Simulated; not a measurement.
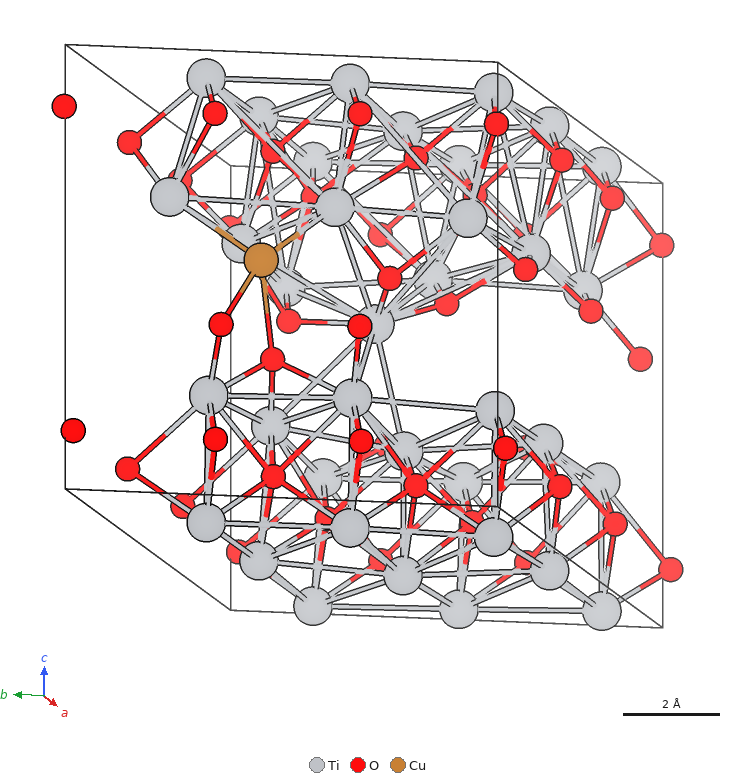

The input geometry (ball-and-stick view of the cell of the calculation, seen at an oblique angle). An atom can appear more than once, as a periodic image.

# Single-point calculation, with input and output: Ti27CuO27 (part 1 of 4)

System: Ti27CuO27 (defect cell, 55 atoms in the cell).
Method: DFT PBE, scalar-relativistic, plane waves, PAW, spin-polarised.

The structure derives from an entry of the Crystallography Open Database.

## Input
```yaml
crystal:
  lattice:
    - [9.093, 0.0, 0.0]
    - [-4.5465, 7.874769, 0.0]
    - [0.0, 0.0, 9.7131]
  atoms:
    - { symbol: Ti, position: [0.2262735749, 0.0957755885, -0.0105149301] }
    - { symbol: Ti, position: [0.2376008065, 0.0965588075, 0.2767190085] }
    - { symbol: Ti, position: [0.1773502681, 0.1367489612, 0.6918479749] }
    - { symbol: Ti, position: [0.2290786638, 0.4286671399, -0.0023191802] }
    - { symbol: Ti, position: [0.2345656048, 0.4249767235, 0.2911597519] }
    - { symbol: Ti, position: [0.2225899733, 0.4615027886, 0.7159354331] }
    - { symbol: Ti, position: [0.2313254251, 0.762410196, -0.0030912508] }
    - { symbol: Ti, position: [0.2336004424, 0.7575538725, 0.2837971672] }
    - { symbol: Ti, position: [0.2061033278, 0.8373973737, 0.7197796394], spin: 0.5 }
    - { symbol: Ti, position: [0.567031512, 0.0966536133, 0.006852874] }
    - { symbol: Ti, position: [0.5576703302, 0.1069320062, 0.2900906074] }
    - { symbol: Ti, position: [0.5378219022, 0.1282853824, 0.7114533746] }
    - { symbol: Ti, position: [0.5598988007, 0.4328076179, -0.0195695373] }
    - { symbol: Ti, position: [0.5647346389, 0.4327920101, 0.2617014785] }
    - { symbol: Ti, position: [0.5366746307, 0.4891743186, 0.5376842422] }
    - { symbol: Ti, position: [0.5666899835, 0.7687602391, 0.0023109689] }
    - { symbol: Ti, position: [0.5507466448, 0.7353973317, 0.3028267154] }
    - { symbol: Ti, position: [0.5547076708, 0.8053458088, 0.7113420856] }
    - { symbol: Ti, position: [0.8949941839, 0.1011135574, 0.0053454345] }
    - { symbol: Ti, position: [0.9149855132, 0.1116363835, 0.3002809266] }
    - { symbol: Ti, position: [0.8661585448, 0.1338190599, 0.7172218284] }
    - { symbol: Ti, position: [0.8980107049, 0.4328914763, -0.0029617153] }
    - { symbol: Ti, position: [0.8985767694, 0.4230286574, 0.2841818689] }
    - { symbol: Ti, position: [0.8350882419, 0.4687990432, 0.7201645499], spin: 0.5 }
    - { symbol: Ti, position: [0.8958757001, 0.7694544018, -0.0097986147] }
    - { symbol: Ti, position: [0.9092128605, 0.7514014232, 0.2826766973] }
    - { symbol: Ti, position: [0.85922917, 0.8183732784, 0.695227877] }
    - { symbol: O, position: [0.0093643894, -0.014640737, 0.1343654936] }
    - { symbol: O, position: [-0.0357496183, 0.0384992613, 0.5932206474] }
    - { symbol: O, position: [-0.0053543812, 0.0006664419, 0.8593598137] }
    - { symbol: O, position: [0.0102623536, 0.3194449199, 0.1370730347] }
    - { symbol: O, position: [0.0123968973, 0.3233929923, 0.3961257363] }
    - { symbol: O, position: [0.0064434979, 0.3208092008, 0.8729500338] }
    - { symbol: O, position: [0.0069879463, 0.6553899222, 0.1272355632] }
    - { symbol: O, position: [0.0142377192, 0.6451519695, 0.3880743371], spin: 0.5 }
    - { symbol: O, position: [0.0114591307, 0.6581485788, 0.8617136123] }
    - { symbol: O, position: [0.3439365112, -0.012492221, 0.1393225938] }
    - { symbol: O, position: [0.3243896528, 0.0593005851, 0.619739592] }
    - { symbol: O, position: [0.3548776904, -0.0126216293, 0.8769356969] }
    - { symbol: O, position: [0.3431183218, 0.3201783501, 0.1280439823] }
    - { symbol: O, position: [0.2993461805, 0.3639158313, 0.5806172459] }
    - { symbol: O, position: [0.3129518843, 0.3083466781, 0.8575618806] }
    - { symbol: O, position: [0.3446056294, 0.650515192, 0.1357550404] }
    - { symbol: O, position: [0.3347999707, 0.648612599, 0.3966344855] }
    - { symbol: O, position: [0.348191643, 0.6530072826, 0.8686385158] }
    - { symbol: O, position: [0.6781498544, -0.0125472833, 0.1464435063] }
    - { symbol: O, position: [0.6461165037, 0.0311412039, 0.6150533416] }
    - { symbol: O, position: [0.675402247, -0.0070048401, 0.8786519887] }
    - { symbol: O, position: [0.6757377938, 0.317574366, 0.1361927479] }
    - { symbol: O, position: [0.6299916559, 0.3585058389, 0.6143137679] }
    - { symbol: O, position: [0.6738661481, 0.3098290372, 0.8719236393] }
    - { symbol: O, position: [0.6725917222, 0.6516304522, 0.1304107661] }
    - { symbol: O, position: [0.6536170847, 0.7331042073, 0.5664237484] }
    - { symbol: O, position: [0.6827438903, 0.6879304768, 0.8556066585] }
    - { symbol: Cu, position: [0.0901169492, 0.5815389137, 0.5561600784], spin: 0.5 }
magnetization:
  spin_polarized: true
basis:
  ecutwfc: 420
  fft_grid_basis: typed
kpoints:
  mp_grid: { grid: [3, 3, 1] }
hamiltonian:
  xc: pbe
  pseudopotentials: { kind: paw }
scf:
  occupations: { method: gaussian, width: 0.05 }
output:
  forces: true
  stress: false
  eigenvalues: true
  bader: true
  write_density: true
  volumetric_format: npy
  populations: true
```

Run on 8 threads of AMD EPYC (Zen 5), 32 GiB of memory available, shared host.

Launched with:
```bash
dft run input.yaml --threads 8 --pin off --max-ram 16384MiB --backend cpu --events-out ev --progress --plain --runs-dir out
```

## The program's output
```
Engine: dft, x86_64-unknown-linux-gnu
Pseudopotentials: kind: paw
Pseudopotential: Ti, paw, valence charge 12, recommended cutoff 420 eV (normal), Ti.paw
Pseudopotential: O, paw, valence charge 6, recommended cutoff 420 eV (normal), O.paw
Pseudopotential: Cu, paw, valence charge 19, recommended cutoff 420 eV (normal), Cu.paw
Functional definition: PBE
  parameter kappa = 0.804
  parameter beta = 0.06672455060314922
  exchange = pbe_x(kappa = kappa, mu = beta*pi^2/3)
  correlation = pbe_c(beta = beta)
Crystal: 55 atoms, lattice volume = 695.509 Å³
Basis set: ecut = 420 eV, 13581 PW (Γ), exchange–correlation on 128×128×144 points (8 copies of the dense FFT grid, shifted against one another)
Bands: 309, of which v1, the nominal top of the filled ones, is band 253 counted from 1 (252 counted from 0)
Symmetry: 1 space group operations
Space group: P1 (ITA 1), of the structure as read, at distance tolerance 8.9e-5 Å
Magnetic group: BNS 1.1 (UNI 1), of the structure as read, at distance tolerance 8.9e-5 Å
k-points: 5 of 9 (time reversal used)
Non-local potential: Ti, projectors of the file, l = 0: 3, l = 1: 2, l = 2: 3, l = 3: 1
Non-local potential: O, projectors of the file, l = 0: 2, l = 1: 2, l = 2: 1
Non-local potential: Cu, projectors of the file, l = 0: 3, l = 1: 2, l = 2: 3, l = 3: 1
PAW form: soft (Blöchl's): semilocal exchange-correlation on the pseudo side does not see the compensation charge
PAW one-centre angular grid: Ti, 590 points (default); XC on 64 Gauss nodes
PAW one-centre angular grid: O, 110 points (default); XC on 64 Gauss nodes
PAW one-centre angular grid: Cu, 590 points (default); XC on 64 Gauss nodes
Initial density: superposition of atomic densities (chi_scale 0.1, normalization cell, long waves kept (reshape's long-wave potential 0.71 eV rms))
Starting moments: Σ|m| = 2 μB on 4 of 55 sites
Initial wavefunctions: pseudopotential atomic-orbital guess
Functional: x = pbe(κ = 0.804, μ = 0.2195149727645171), c = pbe(β = 0.06672455060314922)
```
